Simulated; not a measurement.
Structure data:

```cif
data_structure
_symmetry_space_group_name_H-M 'P 1'
_symmetry_Int_Tables_number 1
_cell_length_a 5.0576
_cell_length_b 5.0576
_cell_length_c 13.6226
_cell_angle_alpha 90.000
_cell_angle_beta 90.000
_cell_angle_gamma 120.000
_cell_volume 301.77
loop_
_atom_site_label
_atom_site_type_symbol
_atom_site_fract_x
_atom_site_fract_y
_atom_site_fract_z
_atom_site_occupancy
Ga1 Ga 0.00000 0.00000 0.35584 1
Ga2 Ga 0.66667 0.33333 0.47749 1
Ga3 Ga 0.33333 0.66667 0.31082 1
Ga4 Ga 0.66667 0.33333 0.18918 1
O1 O 0.00000 0.69687 0.25000 1
O2 O 0.69687 0.00000 0.25000 1
O3 O 0.30313 0.30313 0.25000 1
O4 O 0.33333 0.96979 0.41667 1
O5 O 0.03021 0.36354 0.41667 1
O6 O 0.63646 0.66667 0.41667 1
Ga5 Ga 0.66667 0.33333 0.68918 1
Ga6 Ga 0.33333 0.66667 0.81082 1
Ga7 Ga 0.00000 0.00000 0.64416 1
Ga8 Ga 0.33333 0.66667 0.52251 1
O7 O 0.66667 0.03021 0.58333 1
O8 O 0.36354 0.33333 0.58333 1
O9 O 0.96979 0.63646 0.58333 1
O10 O 0.00000 0.30313 0.75000 1
O11 O 0.69687 0.69687 0.75000 1
O12 O 0.30313 0.00000 0.75000 1
Ga9 Ga 0.33333 0.66667 0.02251 1
Ga10 Ga 0.00000 0.00000 0.14416 1
Ga11 Ga 0.66667 0.33333 0.97749 1
Ga12 Ga 0.00000 0.00000 0.85584 1
O13 O 0.33333 0.36354 0.91667 1
O14 O 0.03021 0.66667 0.91667 1
O15 O 0.63646 0.96979 0.91667 1
O16 O 0.66667 0.63646 0.08333 1
O17 O 0.36354 0.03021 0.08333 1
O18 O 0.96979 0.33333 0.08333 1
```

Question: What would you see if this were drawn?

Answer: The structure is one of Ga2O3. The structure has R-3c (No. 167) symmetry and a rhombohedral (trigonal R) lattice. Type of structure: corundum. With Z = 6, the cell contains 12 Ga, 18 O. About every Ga there are six O in a distorted octahedral arrangement at 1.95 to 2.10 Å. Each O atom is coordinated by four Ga at 1.95 to 2.10 Å. The bonds build a three-dimensional framework.

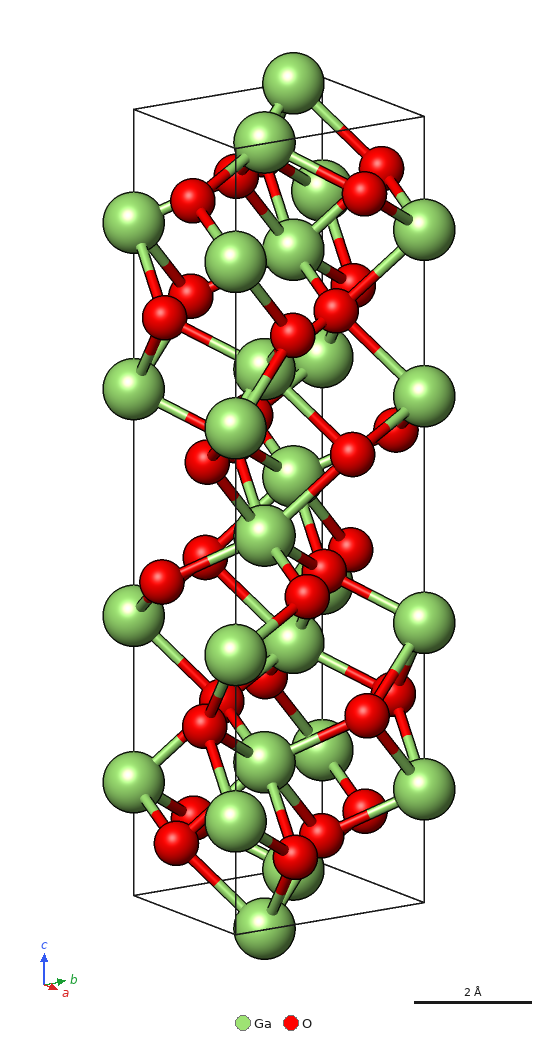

Drawn in the ball-and-stick manner and seen slightly off an axis. Atoms at the boundary of the conventional unit cell (the box) are drawn once for each face, edge or corner they touch. Colours: gallium green, oxygen red.

Starting structure: a structure based on an entry of the Materials Project. Earlier steps of the study may have refined or changed the cell and positions. A calculation with the program used it as input.

Timing: the PBE single point behind this (10 atoms in its input) took 5.6 s on 8 threads of Arm Neoverse V1, with a peak memory of 0.56 GiB. The command was `dft run input.yaml --threads 8 --pin off --max-ram 20480MiB --backend cpu --events-out ev --progress --plain --runs-dir out`. The host was shared, and the program was a development build.
